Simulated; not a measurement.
**BP (P6_3mc): comparison of functionals at one structure**

How far apart do the functionals lie for BP (P6_3mc) at one structure? Wanted for BP (P6_3mc): a comparison of functionals at one structure.

All numbers are computed with an electronic-structure code through its Python package. The levels of theory stand in the script.

**1. The system**

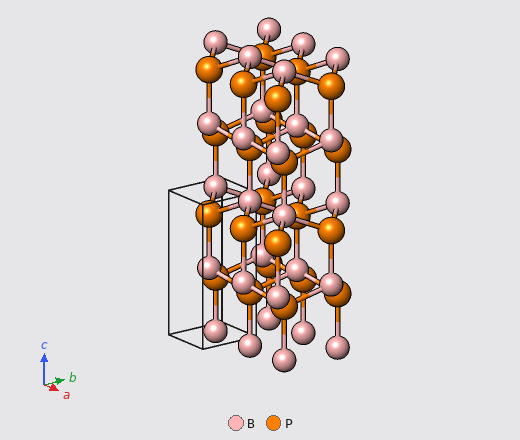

The starting structure, viewed slightly off an axis; boron pink, phosphorus orange. 3×2×2 cells are drawn. Atoms on cell faces are repeated.

No structure file is read: the coordinates are typed or built in the script.

**2. The script**

Input file run_xc.py:

```python
'''Functional comparison for BP (totals differ with the potentials too).'''

import warnings

import dft


def main() -> None:
    warnings.simplefilter('ignore', dft.DeckWarning)

    xtal = (
        dft.Lattice.from_parameters(3.188316, 3.188316, 5.290074, alpha=90, beta=90, gamma=120)
        .space_group(186)
        .atom('B', (2 / 3, 1 / 3, 0.500407))
        .atom('P', (2 / 3, 1 / 3, 0.874593))
    )

    model = (
        xtal.calculation()
        .occupations('cold', width=0.05)  # fractional filling near the Fermi level
        .pseudopotentials('paw')
        .kpoints(6, 6, 4)
        .stress()  # GPa
    )

    rows = []
    for value in ['pbesol', 'blyp', 'r2scan', 'lda']:
        summary = model.functional(value).run(threads=1).report
        rows.append((value, summary['free_energy_ev'] / len(summary['lattice']['sites']), summary['n_iterations'], sum(summary['stress_gpa'][i][i] for i in range(3)) / 3, summary['n_kpoints']))

    print('  functional   F/atom (eV)    iterations       P (GPa)      k-points')
    for row in rows:
        print(f'{str(row[0]):>12s}  {row[1]:12.5f}  {row[2]:12d}  {row[3]:12.3f}  {row[4]:12d}')


if __name__ == '__main__':
    main()
```

**3. The run**

Started as:

```
> python run_xc.py
```

What it wrote:

```text
  functional   F/atom (eV)    iterations       P (GPa)      k-points
      pbesol    -446.77940             6        -1.353            21
        blyp    -458.37927             6         6.742            21
      r2scan    -458.32479             6         0.530            21
         lda    -438.29917             6        -4.633            21
```

It took 6.9 s on 1 thread of Arm Neoverse V2, shared host; peak memory 0.45 GiB.

**4. The engine's runs**

From the records of these 4 runs:

```csv
run,functional,energy (eV/atom),pressure (GPa),SCF cycles,CPU time (s)
1,pbesol,-446.7794,-1.35,6,1.1
2,blyp,-458.3793,6.74,6,1.1
3,r2scan,-458.3248,0.53,6,2.9
4,lda,-438.2992,-4.63,6,1.1
```

Totals under unlike functionals or potentials can't be compared directly.

**5. What came out**

```
             quantity                         value
        runs compared                             4
pressure at this cell  -4.6 (lda) to 6.7 GPa (blyp)
```

**Reading.** From lowest to highest: LDA (-4.6 GPa), PBEsol (-1.4 GPa), r2SCAN (0.5 GPa) and BLYP (6.7 GPa). At a fixed cell a lower pressure usually means a smaller equilibrium volume, so LDA prefers the smallest cell and BLYP the largest. Caveats:
- Pressure is positive in compression.
- The structure comes from a database of computed cells and needn't be a stable or known phase.
- Total energies of different functionals can't be compared; pressures, moments and gaps at this one structure can.
